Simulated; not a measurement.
# How RbBr expands on heating

RbBr in the cubic space group Pm3̄m; a = 3.968 Å. Computed with LDA phonons from the program in the quasi-harmonic approximation.

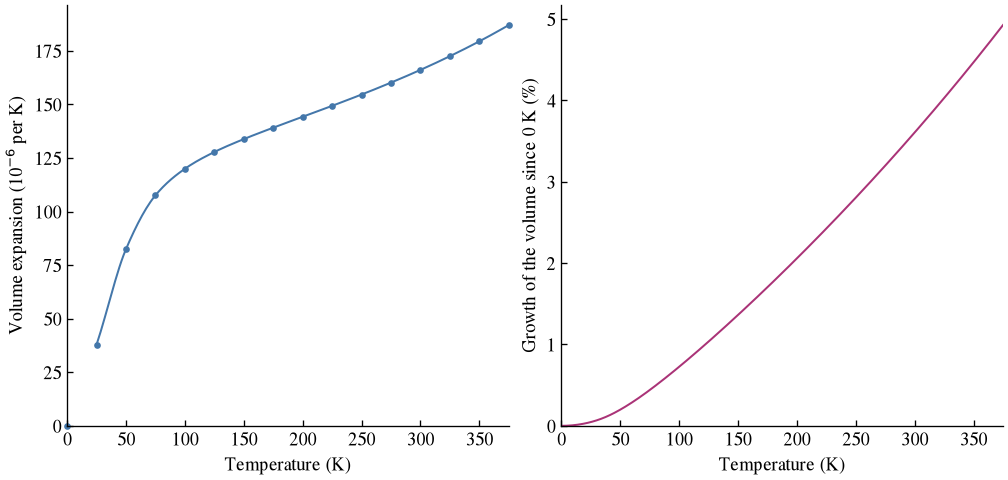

At 300 K the volume grows by 166.1 × 10⁻⁶ per kelvin, which is 55.4 × 10⁻⁶ for a length. From 0 to 375 K the volume grows by 4.93 % in all. The quasi-harmonic approximation behind this lets the phonons depend on the volume and on nothing else, which fails near melting.

This is not the usual form of RbBr, which has the space group Fm3̄m.

Run time: 3 min on 2 threads of Arm Neoverse V2, shared host (DFPT phonons, LDA, RbBr, 2 atoms, k-mesh 8×8×8, cutoff 420 eV, q-mesh 4×4×4).
